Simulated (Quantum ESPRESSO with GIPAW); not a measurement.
# Reading a static ⁷⁷Se powder pattern: KCNSe

KCNSe in the monoclinic space group P2₁/c. Shieldings were computed by the GIPAW method with PBEsol in Quantum ESPRESSO, after the atoms had been relaxed in the given cell. The plot shows what the Se site would give in a powder that doesn't spin, from the shielding tensor alone; couplings to other nuclei are left out, and 19 ppm of broadening is added. No reference line is used, so all values count from the isotropic shift.

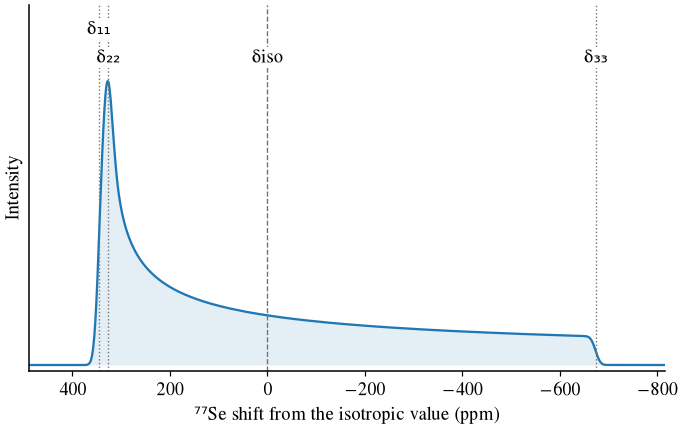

Each Se atom has one C at 1.79 Å. The pattern begins at δ₁₁ = 346.3 ppm, peaks at δ₂₂ = 326.9 ppm and ends at δ₃₃ = −673.2 ppm: the shifts with the field along each of the tensor's own axes. The span is 1019.5 ppm. Fast spinning at the magic angle would gather all this into one line at zero, the mean of the three. The most shielded direction (δ₃₃) points along the short bond to C. Whether KCNSe takes this structure at room conditions isn't tested here.

Wall times in the study that this comes from, which may hold more runs than are used here (PBEsol, KCSeN, 16 atoms, k-mesh 4×3×2, cutoff 65 Ry), all on 8 MPI ranks of Arm Neoverse V2, shared host:

| program | run | wall time |
| --- | --- | --- |
| Quantum ESPRESSO's pw.x | SCF | 82 s |
| Quantum ESPRESSO's gipaw.x | NMR shieldings | 21 min |

Each time is that of one step. Some steps read the files of earlier runs, which need not all be listed here.

[This study's Quantum ESPRESSO runs used a patched development version (8.0dev).]
